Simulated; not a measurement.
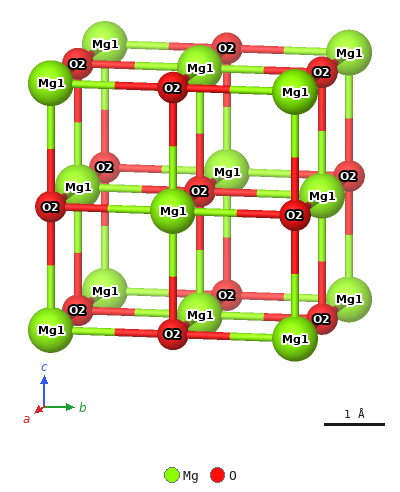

The structure as given in the input (ball-and-stick view of the cell 4 times as large as that of the calculation, set on its symmetry axes, seen slightly off an axis; atoms are numbered from 1 in the order of the input). Near neighbours in the crystal (not all of them lie inside the picture): Mg has 6 O at 2.10 Å; O has 6 Mg at 2.10 Å.

# Wannier-function calculation of MgO

MgO (Fm-3m, 2 atoms in the cell), computed with maximally localised Wannier functions of r2SCAN bands, plane waves, PAW, no spin polarisation.

The structure derives from an entry of the Crystallography Open Database. The geometry comes from this level: r2SCAN. It belongs to a series of runs on one base structure; here: cation s and anion p, disentangled. Figures and captions count atoms from 1; the log counts them from 0 in places.

## Input file
```yaml
crystal:
  lattice:
    - [0.0, 2.1021680256, 2.1021680256]
    - [2.1021680256, 0.0, 2.1021680256]
    - [2.1021680256, 2.1021680256, 0.0]
  atoms:
    - { symbol: Mg, position: [0.0, 0.0, 0.0] }
    - { symbol: O, position: [0.5, 0.5, 0.5] }
kpoints:
  mp_grid: { grid: [8, 8, 8] }
  band_path:
    path:
      - [[0.0, 0.0, 0.0], [0.5, -2.004896356624e-34, 0.5], [0.625, 0.25, 0.625]]
      - [[0.375, 0.375, 0.75], [0.0, 0.0, 0.0], [0.5, 0.5, 0.5], [0.5, 0.25, 0.75], [0.5, -2.004896356624e-34, 0.5]]
    npoints: 10
hamiltonian:
  xc: r2scan
scf:
  occupations: { method: fixed }
  n_extra_bands: 6
output:
  forces: false
  stress: false
  eigenvalues: true
  wannier:
    kmesh: [8, 8, 8]
    projections: [{ species: Mg, l: s, shell: 3 }, { species: O, l: p, shell: 2 }]
    minimise: true
    write_hr: true
    conv_tol: 1.0e-08
    max_iter: 3000
    disentanglement: { window: [-2.21, 25.47], frozen_window: [0.79, 14.27] }
  write_density: true
  write_potential: true
  elf: true
  volumetric_format: npy
```

## File wannier.win
```
! dft wannier90 interface
! projections by site (counted from 0) and shell: 0 3S, 1 2P
! states of the run's bands (counted from 1): 1-12
num_bands = 12
num_wann  = 4
num_iter  = 2000
conv_tol = 1e-8
conv_window = 5
dis_win_min = -2.21
dis_win_max = 25.47
dis_froz_min = 0.79
dis_froz_max = 14.27
dis_num_iter = 10000
guiding_centres = true
write_hr = true

begin unit_cell_cart
Ang
                      0.0             2.1021680256             2.1021680256
             2.1021680256                      0.0             2.1021680256
             2.1021680256             2.1021680256                      0.0
end unit_cell_cart

begin atoms_frac
Mg                       0.0                      0.0                      0.0
O                        0.5                      0.5                      0.5
end atoms_frac

mp_grid = 8 8 8
```

Machine: 4 threads of Arm Neoverse N1, 98 GiB of memory available, shared host.

Run as:
```bash
dft run input.yaml --threads 4 --pin off --max-ram 3686MiB --backend cpu --events-out ev --progress --plain --runs-dir out
```

## Log
```
scf.n_extra_bands = 6 over 8 filled bands (N_el = 16.0): the run solves 14 bands
Engine: dft, aarch64-unknown-linux-gnu
Pseudopotentials: kind: paw
Pseudopotential: Mg, paw, valence charge 10, recommended cutoff 500 eV (meta_gga), Mg.paw
Pseudopotential: O, paw, valence charge 6, recommended cutoff 500 eV (meta_gga), O.paw
Functional definition: r2SCAN
  parameter k0 = 0.174
  parameter k1 = 0.065
  parameter a1 = 4.9479
  exchange = r2scan_x(k0 = k0, k1 = k1, a1 = a1)
  correlation = r2scan_c
Crystal: 2 atoms, lattice volume = 18.579 Å³
Basis set: ecut = 500 eV, 459 PW (Γ), exchange–correlation on 96×96×96 points (64 copies of the dense FFT grid, shifted against one another)
Bands: 14, of which v1, the nominal top of the filled ones, is band 8 counted from 1 (7 counted from 0)
Symmetry: 48 space group operations
Space group: Fm-3m (ITA 225), of the structure as read, at distance tolerance 2.6e-5 Å
k-points: 29 of 512
Non-local potential: Mg, projectors of the file, l = 0: 3, l = 1: 2, l = 2: 1
Non-local potential: O, projectors of the file, l = 0: 2, l = 1: 2, l = 2: 1
PAW form: soft (Blöchl's): semilocal exchange-correlation on the pseudo side does not see the compensation charge
PAW frozen core: Mg, regenerated for the run's functional (the file was generated under x = pbe(κ = 0.804, μ = 0.2195149727645171), c = pbe(β = 0.06672455060314922))
PAW frozen core: O, regenerated for the run's functional (the file was generated under x = pbe(κ = 0.804, μ = 0.2195149727645171), c = pbe(β = 0.06672455060314922))
PAW one-centre angular grid: Mg, 302 points (default); XC on 224 Gauss nodes
PAW one-centre angular grid: O, 302 points (default); XC on 160 Gauss nodes
Initial density: superposition of atomic densities (neutral atoms: chi_scale 0, normalization atom), corrected by the library's trained network
Initial wavefunctions: pseudopotential atomic-orbital guess
Functional: x = r2scan, c = r2scan; τ floored in thin density (d = 2e-4 eV/Å³)
SCF iter   1: F=—  HF=-2498.250859 eV  |F-HF|=—  |Δ(HF+E_count)|=         —  Δρ=9.83e-3  dr2=1.04e-2  dr2_τ=7.15e-2  ethr=1.77e-3  ⟨swp⟩=4.8  Hψ=2008  notcnv=0  defer=109
preconditioner: auto → none  [insulator: Δε(μ)=5.604 eV  Ē_g=22.884 eV  n_scr=8 (ndim 8)  ℏωp=24.4 eV  f_vac=0.000  ε∞_Penn≈2.1]
SCF iter   2: F=—  HF=-2498.334940 eV  |F-HF|=—  |Δ(HF+E_count)|=   8.41e-2  Δρ=4.72e-3  dr2=1.63e-3  dr2_τ=2.34e-4  ethr=6.47e-5  ⟨swp⟩=2.9  Hψ=949  notcnv=0  defer=114
SCF iter   3: F=—  HF=-2498.334992 eV  |F-HF|=—  |Δ(HF+E_count)|=   5.19e-5  Δρ=9.57e-4  dr2=8.64e-5  dr2_τ=1.45e-5  ethr=1.02e-5  ⟨swp⟩=2.9  Hψ=526  notcnv=0  defer=114
SCF iter   4: F=—  HF=-2498.334987 eV  |F-HF|=—  |Δ(HF+E_count)|=   5.38e-6  Δρ=2.25e-4  dr2=6.05e-6  dr2_τ=9.31e-7  ethr=5.40e-7  ⟨swp⟩=2.0  Hψ=478  notcnv=0  defer=86
iter 5 did not close the SCF: its close was put off for the readings that it lacked (scf_convergence_deferred on its scf_iter line)
SCF iter   5: F=-2498.334985 eV  HF=-2498.334985 eV  |F-HF|=7.24e-8  |Δ(HF+E_count)|=   1.66e-6  Δρ=2.89e-5  dr2=7.93e-8  dr2_τ=1.93e-8  ethr=3.78e-8  ⟨swp⟩=2.0  Hψ=459  notcnv=0  defer=89
SCF iter   6: F=-2498.334985 eV  HF=-2498.334985 eV  |F-HF|=9.04e-10  |Δ(HF+E_count)|=   9.81e-8  Δρ=8.65e-6  dr2=2.70e-9  dr2_τ=1.07e-9  ethr=4.96e-10  ⟨swp⟩=5.7  Hψ=1793  notcnv=0
SCF 1 converged in 6 iterations: F = -2498.334985 eV  dr2 = 2.70e-9
  greatest PAW one-centre occupation: 1.000 electrons in one spin orbital (limit 2), on the Mg atom at site 0 (counted from 0), in its partial waves of l = 0
NSCF: frozen V_eff on 62 k-points
NSCF: frozen V_eff on 32 k-points
the Wannier pass solved 32 of the 512 points of its mesh, and has the states at the others by symmetry: states obtained by the crystal's operations at points that were solved too leave a residual of 3.63e-13 eV (read by the count's bands and the next), within 5.56e-6 eV
NSCF: frozen V_eff on 32 k-points
the Wannier pass solved 32 of the 512 points of its mesh, and has the states at the others by symmetry: states obtained by the crystal's operations at points that were solved too leave a residual of 2.72e-13 eV (read by the count's bands and the next), within 5.56e-6 eV
SCF converged after 6 iterations
Free energy (F): -2498.334985 eV
Harris-Foulkes:  -2498.334985 eV  (|F-HF|=9.04e-10)
Internal energy: -2498.334985 eV  (E = F + TS)
E sigma→0 (E₀):  -2498.334985 eV
Fermi energy:    7.786041 eV
--- Per-component energies (eV) ---
  E_band       = -311.230629
  E_kinetic    = 256.748387
  E_local      = -1601.533105  (includes V_loc(G=0)·N_el)
  E_nonlocal   = 142.538504
  E_hartree    = 554.982356
  E_xc         = -103.293946
  E_vxc        = -149.070904  (∫ρ·V_xc dr)
  E_paw        = -455.984013  (= ΣΔE_a)
  E_vpaw       = -79.515452  (= ΣTr[D̂ρ^β])
  E_aug_tail   = 0.001032  (compensation charges beyond the density's cutoff)
  E_vtau       = 9.637003  (kinetic-family band-sum trace: ∫τ·v_τ [+ j·A + Jᵃ·Aᵃ] dr)
  E_ewald      = -1291.736051
  E_core_change = -0.058149  (= ΣΔE_core)
  E_smearing   = -0.000000  (= −TS)
  E_closure    = 0.000000  (closes the sum)
  Σ components = -2498.334985   (vs F -2498.334985, Δ=0.00e0)
--- Band table (eV; the first three rows and the last of 29) ---
  k-point 0: bands = ["-67.1171", "-32.1958", "-32.1958", "-32.1958", "-10.4451", "7.7860", "7.7860", "7.7860", "13.4709", "24.6428", "24.6428", "24.6428", "28.7923", "30.5174"]
  k-point 1: bands = ["-67.1159", "-32.2088", "-32.1970", "-32.1970", "-10.2772", "6.8605", "7.6791", "7.6791", "14.3690", "22.9784", "25.0257", "25.0257", "29.6211", "29.6211"]
  k-point 2: bands = ["-67.1130", "-32.2399", "-32.1999", "-32.1999", "-9.8441", "5.1460", "7.4322", "7.4322", "15.8454", "21.4632", "25.5983", "25.5983", "29.2391", "29.2391"]
  k-point 28: bands = ["-67.1061", "-32.2463", "-32.2463", "-32.2268", "-8.8685", "4.8237", "4.8237", "6.0048", "20.5286", "20.5286", "21.2598", "24.5559", "31.1810", "31.1810"]
Wannier search: line search 1 of at most 3000: gauge-dependent spread (as the search counts it) 0.0795024 Å², largest recent change 4.8e-2 Å² and fall left 8.2e-6 Å² against conv_tol 1.0e-8 Å², 0 stops escaped
```

## File rho_z.tsv
```
# z_ang	rho[e/angstrom^3]
# format = dft-planar-average/11
# lattice	0.000000000	2.102168026	2.102168026
# lattice	2.102168026	0.000000000	2.102168026
# lattice	2.102168026	2.102168026	0.000000000
# sites	2
# site	12	0.000000000	0.000000000	0.000000000
# site	8	2.102168026	2.102168026	2.102168026
0.000000	1.763946e0
0.123871	1.641511e0
0.247743	1.326277e0
0.371614	9.447164e-1
0.495486	6.273378e-1
0.619357	4.467687e-1
0.743229	4.057459e-1
0.867100	4.672445e-1
0.990972	5.871622e-1
1.114843	7.269539e-1
1.238714	8.533871e-1
1.362586	9.398112e-1
1.486457	9.702464e-1
1.610329	9.398112e-1
1.734200	8.533871e-1
1.858072	7.269539e-1
1.981943	5.871622e-1
2.105814	4.672445e-1
2.229686	4.057459e-1
2.353557	4.467687e-1
2.477429	6.273378e-1
2.601300	9.447164e-1
2.725172	1.326277e0
2.849043	1.641511e0
```

## File v_z.tsv
```
# z_ang	v_es[eV]	v_tot[eV]
# format = dft-planar-average/11
# xc	r2scan
# density_cutoff_ev	2000
# datasets	Mg=:simpson_from_first_knot:soft:shift=0	O=:simpson_from_first_knot:soft:shift=0
# lattice	0.000000000	2.102168026	2.102168026
# lattice	2.102168026	0.000000000	2.102168026
# lattice	2.102168026	2.102168026	0.000000000
# sites	2
# site	12	0.000000000	0.000000000	0.000000000
# site	8	2.102168026	2.102168026	2.102168026
0.000000	-2.590113e0	-1.208069e1
0.123871	-2.160731e0	-1.179057e1
0.247743	-9.346891e-1	-1.081163e1
0.371614	8.588970e-1	-9.178225e0
0.495486	2.949048e0	-7.237085e0
0.619357	4.799955e0	-5.636799e0
0.743229	5.728187e0	-5.069343e0
0.867100	5.791596e0	-5.514279e0
0.990972	5.414151e0	-6.533146e0
1.114843	4.848506e0	-7.683779e0
1.238714	4.268643e0	-8.628617e0
1.362586	3.851245e0	-9.214264e0
1.486457	3.702386e0	-9.411476e0
1.610329	3.851245e0	-9.214264e0
1.734200	4.268643e0	-8.628617e0
1.858072	4.848506e0	-7.683779e0
1.981943	5.414151e0	-6.533146e0
2.105814	5.791596e0	-5.514279e0
2.229686	5.728187e0	-5.069343e0
2.353557	4.799955e0	-5.636799e0
2.477429	2.949048e0	-7.237085e0
2.601300	8.588970e-1	-9.178225e0
2.725172	-9.346891e-1	-1.081163e1
2.849043	-2.160731e0	-1.179057e1
```

## File wannier.spreads.toml
```
omega_i_ang2 = 4.698876928941161
omega_d_ang2 = 0.000000000000000000037767164167205775
omega_od_ang2 = 0.07820969506775355
omega_total_ang2 = 4.7770866240089145
least_projectability = 0.3912654161720857
b_vectors_match_mmn = true
n_iter = 28
converged = true
rejected_fitted_steps = 0
dis_converged = true
dis_n_iter = 114
dis_n_moved = 0
dis_level_miss = 0.0005250452687835363

[[wannier]]
r = [2.1021680255999993, 2.1021680256000073, 2.102168025599999]
spread = 0.8152301418521457

[[wannier]]
r = [2.102168025599993, 2.102168025599998, 2.1021680255999957]
spread = 0.8152305383548413

[[wannier]]
r = [2.1021680256000157, 2.1021680256000246, 2.1021680255999766]
spread = 0.8152326629321252

[[wannier]]
r = [-0.0000000000000014055160828923918, -0.00000000000002509733231271643, 0.000000000000019643546443216057]
spread = 2.331393280869576

[[curvature_check]]
after_line_search = 8
omega_tilde_before_ang2 = 0.07948314070950276
krylov_steps = 10
lowest_ritz_value_ang2 = -0.00286543841709067
residual_ang2 = 5.312968522502163e-12
settled = true
first_negative_step = 3
curvature_along_ang2 = -0.00286543841709067
angle_rad = 0.9570461153222642
omega_tilde_after_ang2 = 0.07858081031871902
outcome = "escaped"

[[curvature_check]]
after_line_search = 28
omega_tilde_before_ang2 = 0.07820969506775355
krylov_steps = 19
lowest_ritz_value_ang2 = 0.0006246331756674581
residual_ang2 = 4.520638225076864e-13
settled = true
outcome = "no-negative-curvature"
```

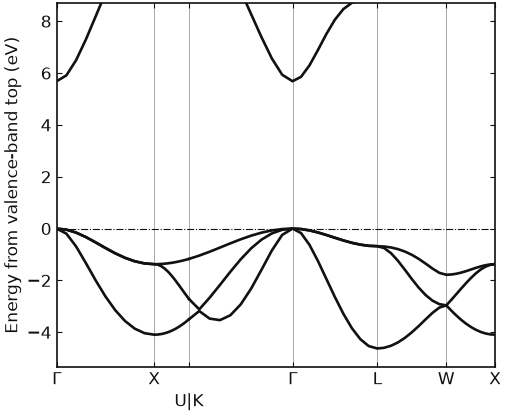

Band structure along Γ–X–U|K–Γ–L–W–X, with energies from the valence-band top. There is a gap of 5.68 eV on this path, direct, at Γ.

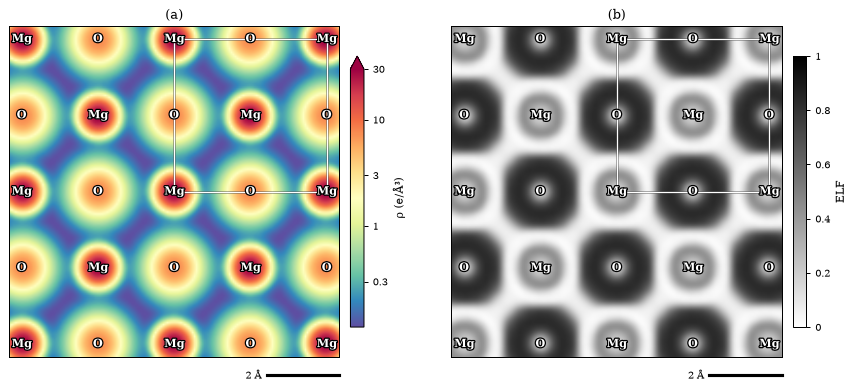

(a) valence charge density (pseudo); (b) electron localisation function on the (010) plane of the conventional cell. The plane passes through Mg and O nuclei. Away from the nuclei the density in this plane falls to 0.11 e/Å³ at its lowest. Core electrons are frozen (PAW), so the fields are smoothed inside the atomic spheres.

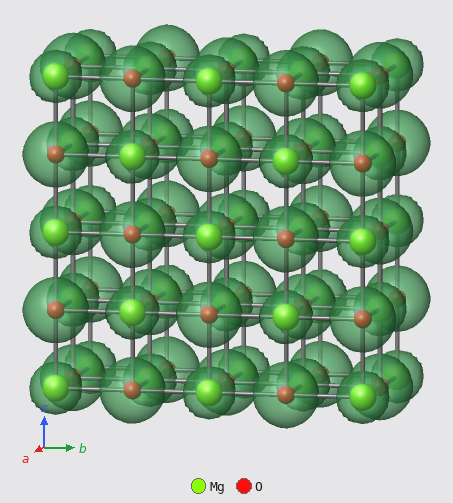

Isosurface of the valence pseudo-density at 0.6 e/Å³ (green), seen slightly off an axis. Sticks mark near contacts. The outline is the cell set on symmetry axes. At this value the density breaks into separate islands; it holds about 80 % of the electrons treated as valence (semicore included). It is pinched off along the Mg–O (2.10 Å) contacts. On the grid the lowest density along these lines, outside the cores, is 0.28 e/Å³ (Mg–O, 2.10 Å).

## Key numbers

- outcome: converged
- space group (tolerance 0.01 Å): Fm-3m (225)
- electrons treated: 16
- free energy: −2498.3350 eV
- total spread of the Wannier functions: 4.777 Å²
- Fermi energy: 7.786 eV
- gap on the k-point mesh: 5.68 eV
- wall time: 4 s (CPU time 11 s)
- peak memory: 0.36 GiB
